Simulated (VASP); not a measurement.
## Dielectric calculation of CdS

System: CdS (2 atoms in the cell).
Method: Kohn-Sham DFT of a periodic cell, PBE, VASP PAW PBE potentials, recommended, no spin polarisation (VASP 6.6.1).

The structure derives from a Materials Project entry. It belongs to a series of runs on one base structure; here: grid = ENCUT=300 k=6x6x4 EDIFF=1e-08 PREC=Accurate LREAL=False SIGMA=0.01.

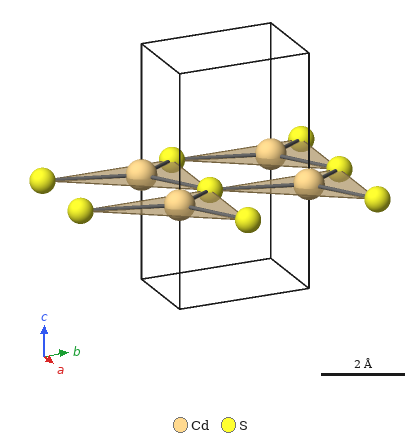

The structure (polyhedral view of the cell of the calculation, seen slightly off an axis; polyhedra are completed across the faces of the cell).

INCAR
```
PREC = Accurate
ENCUT = 300
EDIFF = 1E-8
ISMEAR = 0
SIGMA = 0.01
LREAL = False
LASPH = True
NELM = 100
ALGO = Normal
ISIF = 2
LWAVE = False
LCHARG = False
GGA = PE
LEPSILON = True
```

KPOINTS
```
regular mesh
0
Gamma
  6 6 4
```

POSCAR
```
CdS
1.0
    4.2611695877      0.0000000000      0.0000000000
   -2.1305847939      3.6902811128      0.0000000000
    0.0000000000      0.0000000000      5.8041729400
Cd S
1 1
Direct
    0.0000000000      0.0000000000      0.4426919200
    0.6666666667      0.3333333333      0.4343080800
```

Run as:
```bash
cat potpaw_PBE.64/Cd/POTCAR potpaw_PBE.64/S/POTCAR > POTCAR
mpirun -np 1 vasp_std > vasp.out
```

OSZICAR
```
N       E                     dE             d eps       ncg     rms          rms(c)
DAV:   1     0.783348788927E+02    0.78335E+02   -0.61846E+03   632   0.748E+02
DAV:   2    -0.213551946730E+01   -0.80470E+02   -0.77387E+02   734   0.220E+02
DAV:   3    -0.638570860428E+01   -0.42502E+01   -0.42334E+01   719   0.518E+01
DAV:   4    -0.643141765736E+01   -0.45709E-01   -0.45697E-01   734   0.528E+00
DAV:   5    -0.643222691799E+01   -0.80926E-03   -0.80925E-03   759   0.674E-01    0.768E+00
DAV:   6    -0.567932194051E+01    0.75290E+00   -0.15876E+00   769   0.147E+01    0.602E+00
DAV:   7    -0.564243573432E+01    0.36886E-01   -0.32320E-01   664   0.410E+00    0.294E+00
DAV:   8    -0.564075108992E+01    0.16846E-02   -0.34173E-02   669   0.244E+00    0.308E-01
DAV:   9    -0.564029283799E+01    0.45825E-03   -0.48215E-03   699   0.996E-01    0.120E-01
DAV:  10    -0.564070422908E+01   -0.41139E-03   -0.48221E-04   664   0.193E-01    0.117E-01
[... 108 further cycles ...]
RMM:   5    -0.246461343292E+00   -0.15814E-01   -0.84350E-03   912   0.529E-01    0.681E-02
RMM:   6    -0.246133905572E+00    0.32744E-03   -0.10720E-03   990   0.110E-01    0.367E-02
RMM:   7    -0.246368299256E+00   -0.23439E-03   -0.10565E-04   979   0.547E-02    0.170E-02
RMM:   8    -0.247144937320E+00   -0.77664E-03   -0.26674E-05   974   0.325E-02    0.562E-03
RMM:   9    -0.247189352622E+00   -0.44415E-04   -0.37407E-06   997   0.107E-02    0.194E-03
RMM:  10    -0.247181815642E+00    0.75370E-05   -0.35096E-07  1008   0.308E-03    0.723E-04
RMM:  11    -0.247174089031E+00    0.77266E-05   -0.69906E-08  1006   0.114E-03    0.195E-04
RMM:  12    -0.247173408991E+00    0.68004E-06   -0.15934E-08   920   0.247E-04    0.115E-04
RMM:  13    -0.247172040427E+00    0.13686E-05    0.40033E-07   860   0.161E-04    0.198E-05
RMM:  14    -0.247172052723E+00   -0.12296E-07    0.20085E-07   505   0.685E-05    0.888E-06
```

Parts of OUTCAR
```
PREC = Accurate
   ENCUT = 300
   EDIFF = 1E-8
   ISMEAR = 0
   LREAL = False
   LASPH = True
   NELM = 100
   ISIF = 2
   GGA = PE
   LEPSILON = True

 Found     24 irreducible k-points:

 Following reciprocal coordinates:
            Coordinates               Weight
  0.000000  0.000000  0.000000      1.000000
  0.166667  0.000000  0.000000      6.000000
  0.333333  0.000000  0.000000      6.000000
  0.500000 -0.000000  0.000000      3.000000
  0.166667  0.166667  0.000000      6.000000
  0.333333  0.166667  0.000000     12.000000
   k-points           NKPTS =     24   k-points in BZ     NKDIM =     24   number of bands    NBANDS=     13
   number of dos      NEDOS =    301   number of ions     NIONS =      2
   total plane-waves  NPLWV =  20736
   dimension x,y,z NGX =    24 NGY =   24 NGZ =   36
   dimension x,y,z NGXF=    48 NGYF=   48 NGZF=   72
   ions per type =               1   1
   NGX,Y,Z   is equivalent  to a cutoff of   9.36,  9.36, 10.31 a.u.
   NGXF,Y,Z  is equivalent  to a cutoff of  18.73, 18.73, 20.62 a.u.
 SYSTEM =  unknown system
   PREC   = accura    normal or accurate (medium, high low for compatibility)
   ISTART =      0    job   : 0-new  1-cont  2-samecut
   ICHARG =      2    charge: 1-file 2-atom 10-const
   ISPIN  =      1    spin polarized calculation?
   LNONCOLLINEAR =      F non collinear calculations
   LSORBIT =      F    spin-orbit coupling
   LASPH  =      T    aspherical Exc in radial PAW
   ENCUT  =  300.0 eV  22.05 Ry    4.70 a.u.   6.02  6.02  8.20*2*pi/ulx,y,z
   NELM   =    100;   NELMIN=  2; NELMDL= -5     # of ELM steps
   EDIFF  = 0.1E-07   stopping-criterion for ELM
   LREAL  =      F    real-space projection
   EDIFFG = 0.1E-06   stopping-criterion for IOM
   NSW    =      0    number of steps for IOM
   IBRION =     -1    ionic relax: 0-MD 1-quasi-New 2-CG
   NFREE  =      0    steps in history (QN), initial steepest desc. (CG)
   ISIF   =      2    stress and relaxation
   ISYM   =      2    0-nonsym 1-usesym 2-fastsym
   POTIM  = 0.5000    time-step for ionic-motion
   TEBEG  =    0.0;   TEEND  =   0.0 temperature during run
   PSTRESS=    0.0 pullay stress
   NELECT =      18.0000    total number of electrons
   NUPDOWN=      -1.0000    fix difference up-down
   EMIN   =  10.00;   EMAX   =-10.00  energy-range for DOS
   EFERMI =   0.00;   METHOD = LEGACY
   ISMEAR =     0;   SIGMA  =   0.01  broadening in eV -4-tet -1-fermi 0-gaus
   EFERMI_NEDOS =   21; number of points for ismear=-14 and -15
   IALGO  =     38    algorithm
   IMIX   =      4    mixing-type and parameters
     AMIX     =   0.40;   BMIX     =  1.00
     AMIX_MAG =   1.60;   BMIX_MAG =  1.00
  volume/ion in A,a.u.               =      45.64       307.96
  Fermi-wavevector in a.u.,A,eV,Ry     =   0.952919  1.800756 12.354841  0.908055
  Thomas-Fermi vector in A             =   2.081527
   LORBIT       =      0    0 simple, 1 ext, 2 COOP (PROOUT), +10 PAW based schemes
   GGA     = PE    functional components
   LHFCALC =     F    Hartree Fock is set to
   AEXX    =    0.0000 exact exchange contribution
   IVDW    =     0    specifies the selected vdW correction
   LEPSILON=     T    determine dielectric tensor
   LRPA    =     F    only Hartree local field effects (RPA)
 non-spin polarized calculation
 Gauss-broadening in eV      SIGMA  =   0.01
  energy-cutoff  :      300.00
  volume of cell :       91.27
 maximum number of plane-waves:      1098
   NGX = 13   NGY = 13   NGZ = 17

--------------------------------------- Ionic step        1  -------------------------------------------

 number of electron      18.0000005 magnetization

 E-fermi :  -2.0141     XC(G=0):  -6.1442     alpha+bet : -3.8541

 val. band max:       -2.1104407360   @ k =   0.0000   0.0000   0.5000
 cond. band min:      -0.6479285208   @ k =   0.0000   0.0000   0.0000
 fundamental gap:      1.4625122152
 Fermi energy:        -2.0140860682

 k-point     1 :       0.0000    0.0000    0.0000
  band No.  band energies     occupation
      1     -13.7253      2.00000
      2      -9.7360      2.00000
      3      -9.7360      2.00000
      4      -9.2283      2.00000
      5      -9.2283      2.00000
      6      -9.0235      2.00000
      7      -3.1643      2.00000
      8      -2.1147      2.00000
      9      -2.1147      2.00000
     10      -0.6479      0.00000
     11       3.4624      0.00000
     12       4.8201      0.00000
     13       4.8224      0.00000

 k-point     2 :       0.1667    0.0000    0.0000
  band No.  band energies     occupation
      1     -13.6423      2.00000
      2      -9.6957      2.00000
      3      -9.6669      2.00000
      4      -9.2564      2.00000
      5      -9.2323      2.00000
      6      -8.9940      2.00000
      7      -3.4274      2.00000
      8      -2.9657      2.00000
      9      -2.4817      2.00000
     10       0.4782      0.00000
     11       3.6996      0.00000
     12       4.3613      0.00000
     13       4.5794      0.00000

 k-point     3 :       0.3333    0.0000    0.0000
  band No.  band energies     occupation
      1     -13.4745      2.00000
      2      -9.5572      2.00000
      3      -9.5190      2.00000
      4      -9.3100      2.00000
      5      -9.2401      2.00000
      6      -8.9138      2.00000
      7      -4.9933      2.00000
      8      -3.1214      2.00000
      9      -2.5275      2.00000
     10       1.4076      0.00000
     11       3.4637      0.00000
     12       3.9293      0.00000
     13       5.4731      0.00000

 k-point     4 :       0.5000   -0.0000    0.0000
  band No.  band energies     occupation
      1     -13.3905      2.00000
      2      -9.4527      2.00000
      3      -9.4394      2.00000
      4      -9.3354      2.00000
      5      -9.2439      2.00000
      6      -8.8410      2.00000
      7      -5.6937      2.00000
      8      -3.4115      2.00000
      9      -2.2742      2.00000
     10       1.5845      0.00000
     11       3.0385      0.00000
     12       4.6559      0.00000
     13       5.3061      0.00000

 k-point     5 :       0.1667    0.1667    0.0000
  band No.  band energies     occupation
      1     -13.5167      2.00000
      2      -9.6326      2.00000
      3      -9.5310      2.00000
      4      -9.2934      2.00000
      5      -9.2418      2.00000
      6      -8.9319      2.00000
      7      -4.5232      2.00000
      8      -3.1947      2.00000
      9      -2.6454      2.00000
     10       1.5365      0.00000
     11       3.7315      0.00000
     12       3.9235      0.00000
     13       4.7633      0.00000

 k-point     6 :       0.3333    0.1667    0.0000
  band No.  band energies     occupation
      1     -13.3908      2.00000
      2      -9.5222      2.00000
      3      -9.4146      2.00000
      4      -9.3264      2.00000
      5      -9.2535      2.00000
      6      -8.7937      2.00000
      7      -5.4652      2.00000
      8      -3.8768      2.00000
      9      -2.2800      2.00000
     10       2.3052      0.00000
     11       3.1725      0.00000
     12       4.4103      0.00000
     13       5.7100      0.00000

 [... further k-points ...]

  FORCE on cell =-STRESS in cart. coord.  units (eV):
  Direction    XX          YY          ZZ          XY          YZ          ZX
  --------------------------------------------------------------------------------------
  -------------------------------------------------------------------------------------
  Total       -0.0941588     -0.0941588     -0.0560614      0.0000000      0.0000000      0.0000000
  in kB       -1.6528852     -1.6528852     -0.9841153      0.0000000      0.0000000      0.0000000
  external PRESSURE =      -1.4299619 kB  Pullay stress =       0.0000000 kB

 VOLUME and BASIS-vectors are now :
 -----------------------------------------------------------------------------
  energy-cutoff  :      300.00
  volume of cell :       91.27
      direct lattice vectors                 reciprocal lattice vectors
     4.261169588  0.000000000  0.000000000     0.234677353  0.135491033  0.000000000
    -2.130584794  3.690281113  0.000000000     0.000000000  0.270982066  0.000000000
     0.000000000  0.000000000  5.804172940     0.000000000  0.000000000  0.172289835

 POSITION                                       TOTAL-FORCE (eV/Angst)
 -----------------------------------------------------------------------------------
      0.00000      0.00000      2.56946         0.000000     -0.000000     -0.000802
      2.13058      1.23009      2.52080        -0.000000      0.000000      0.000802
 -----------------------------------------------------------------------------------
    total drift:                               -0.000001     -0.000000      0.002441

  FREE ENERGIE OF THE ION-ELECTRON SYSTEM (eV)
  ---------------------------------------------------
  free  energy   TOTEN  =        -5.6409176920 eV

  energy  without entropy=       -5.6409176920  energy(sigma->0) =       -5.64091769

 HEAD OF MICROSCOPIC STATIC DIELECTRIC TENSOR (INDEPENDENT PARTICLE, excluding Hartree and local field effects)
 ------------------------------------------------------
           6.341812    -0.000000     0.000000
          -0.000000     6.341812     0.000000
           0.000000     0.000000     2.469059
 ------------------------------------------------------

 Free energy of the ion-electron system (eV)
  ---------------------------------------------------
  ---------------------------------------------------
  free energy    TOTEN  =        -1.38524562 eV

  energy without entropy =       -1.38524562

------------------------ aborting loop because EDIFF is reached ----------------------------------------

--------------------------------------- Ionic step        2  -------------------------------------------

------------------------ aborting loop because EDIFF is reached ----------------------------------------

--------------------------------------- Ionic step        3  -------------------------------------------

 Free energy of the ion-electron system (eV)
  ---------------------------------------------------
  ---------------------------------------------------
  free energy    TOTEN  =        -0.24717205 eV

  energy without entropy =       -0.24717205

------------------------ aborting loop because EDIFF is reached ----------------------------------------

 PIEZOELECTRIC TENSOR FIELD DIRECTION 3  (e Angst)
 -----------------------------------------------------------------------------
     0.01394 -0.00000 -0.00000           (  0.00375 -0.00000  0.00000)
    -0.00000  0.01394 -0.00000           ( -0.00000  0.00375  0.00000)
     0.00000  0.00000 -0.00861           (  0.00000  0.00000  0.00583)

 PIEZOELECTRIC TENSOR FIELD DIRECTION 3  (C/m^2)
 -----------------------------------------------------------------------------
     0.00245 -0.00000 -0.00000
    -0.00000  0.00245 -0.00000
     0.00000  0.00000 -0.00151

 MACROSCOPIC STATIC DIELECTRIC TENSOR (including local field effects in DFT)
 ------------------------------------------------------
           6.166676    -0.000000     0.000000
          -0.000000     6.166676    -0.000000
          -0.000000     0.000000     1.852755
 ------------------------------------------------------

 PIEZOELECTRIC TENSOR (including local field effects)  for field in x, y, z        (e  Angst)
          XX          YY          ZZ          XY          YZ          ZX
  --------------------------------------------------------------------------------
  x     0.00000    -0.00000     0.00000    -2.35761    -0.00000     0.11339
  y    -2.35761     2.35761     0.00000    -0.00000     0.11339    -0.00000
  z     0.01394     0.01394    -0.00861    -0.00000     0.00000     0.00000

 PIEZOELECTRIC TENSOR (including local field effects)  for field in x, y, z        (C/m^2)
          XX          YY          ZZ          XY          YZ          ZX
  --------------------------------------------------------------------------------
  x     0.00000    -0.00000     0.00000    -0.41386    -0.00000     0.01991
  y    -0.41386     0.41386     0.00000    -0.00000     0.01990    -0.00000
  z     0.00245     0.00245    -0.00151    -0.00000     0.00000     0.00000

 BORN EFFECTIVE CHARGES (including local field effects) (in |e|, cummulative output)
 ---------------------------------------------------------------------------------
 ion    1
    1     2.89014    -0.00000     0.00000
    2    -0.00000     2.89014    -0.00000
    3     0.00000     0.00000     0.46204
 ion    2
    1    -2.89014     0.00000     0.00000
    2     0.00000    -2.89014     0.00000
    3     0.00000    -0.00000    -0.46204
```

CONTCAR
```
CdS
   1.00000000000000
     4.2611695877000004    0.0000000000000000    0.0000000000000000
    -2.1305847939000002    3.6902811128000002    0.0000000000000000
     0.0000000000000000    0.0000000000000000    5.8041729399999999
  Cd              S
     1     1
Direct
     0.0000000000000000    0.0000000000000000    0.4426919200000015
     0.6666666667000030    0.3333333332999970    0.4343080800000010

  0.00000000E+00  0.00000000E+00  0.00000000E+00
  0.00000000E+00  0.00000000E+00  0.00000000E+00
```

Summary

- outcome: converged
- space group (tolerance 0.01 Å): P3m1 (156)
- electrons treated: 18
- Fermi energy of the self-consistent step: −2.014 eV
- gap on the k-point mesh: 1.46 eV
- ε∞ (xx, yy, zz): 6.17, 6.17, 1.85
- hardware: 1 thread of Intel Xeon (Granite Rapids), 96 GiB of memory available, shared host
- wall time: 56 s
- peak memory: 0.22 GiB

Notes

Settings chosen away from the usual ones: grid = ENCUT=300 k=6x6x4 EDIFF=1e-08 PREC=Accurate LREAL=False SIGMA=0.01. The settings depart from the standard set-up of this series, which can bear on the numbers.
